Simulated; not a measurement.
# GaAs: vibrational heat capacity

GaAs (space group F4̄3m, No. 216); a = 5.745 Å. The phonons behind the curve were computed with PBE from force constants that density-functional perturbation theory gave on 4 × 4 × 4 wavevectors (a plane-wave cutoff of 420 eV and 12 × 12 × 12 k-points), at the computed lattice constants.

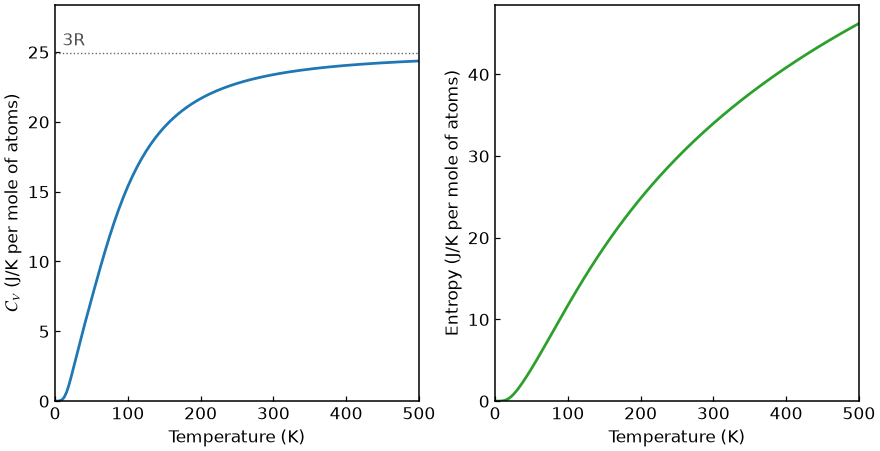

At 300 K the heat capacity is 23.4 J/K per mole of atoms, 94 % of the classical 3R = 24.9. Half of 3R is reached at 79 K and 90 % at 233 K. The highest phonon frequency is 269 cm⁻¹, which corresponds to 387 K: far below that temperature the stiffest modes are hardly excited. The vibrational entropy at 300 K is 34.0 J/K per mole of atoms. The calculation is harmonic and at constant volume, so a measured heat capacity at constant pressure lies somewhat higher at high temperature.

The run (DFPT phonons, PBE, GaAs, 2 atoms, k-mesh 12×12×12, cutoff 420 eV, q-mesh 4×4×4) took 6.5 min on 4 threads of Arm Neoverse V1, shared host.
